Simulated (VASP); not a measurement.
# Band structure of GaCuSe₂ by LDA, PBEsol and PBE

GaCuSe₂ in the tetragonal space group I4̄2d, a = 5.619 Å and c = 11.026 Å. The same cell and path were run with LDA, PBEsol and PBE in VASP. Each set has its zero at its own valence-band top.

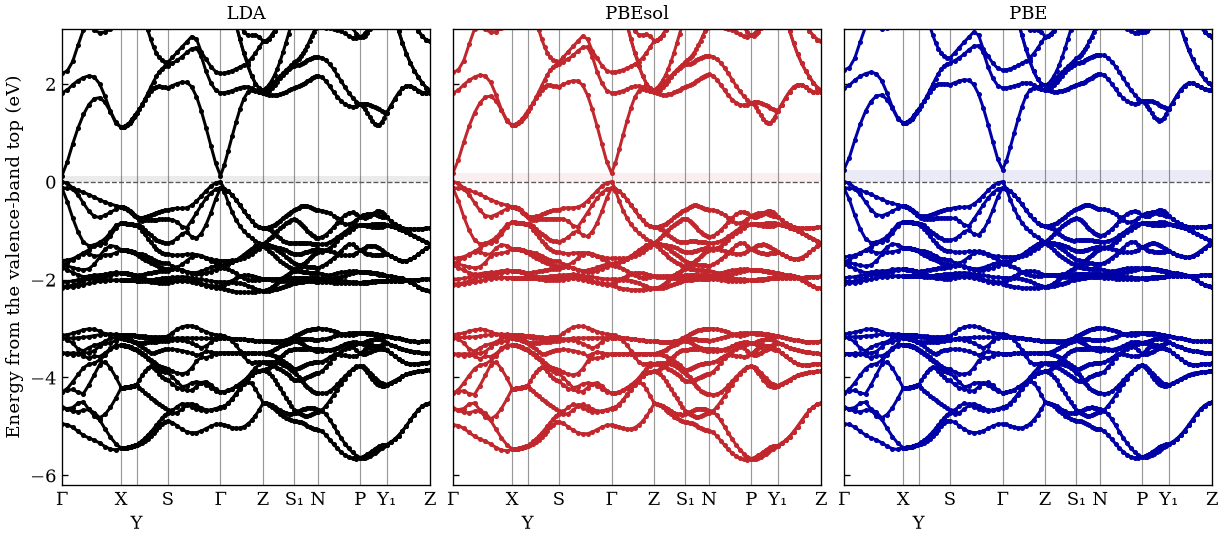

| functional | gap on the path (eV) | smallest vertical gap (eV) | valence top | conduction bottom |
| --- | --- | --- | --- | --- |
| LDA | 0.12 | 0.12 | Γ | Γ |
| PBEsol | 0.18 | 0.18 | Γ | Γ |
| PBE | 0.25 | 0.25 | Γ | Γ |

PBE gives the widest gap on this path, 0.25 eV, and LDA the narrowest, 0.12 eV: 0.13 eV apart. Both band edges stay at the same points. Spin–orbit coupling isn't included.

Values given without a source come from calculations.

Run times and hardware (VASP, SCF and bands, GaCuSe2, 8 atoms, k-mesh 4×4×4, cutoff 400 eV), all on 8 MPI ranks of Intel Xeon 6975P-C (Granite Rapids), shared host:

| level | wall time |
| --- | --- |
| LDA | 71 s |
| PBEsol | 76 s |
| PBE | 76 s |
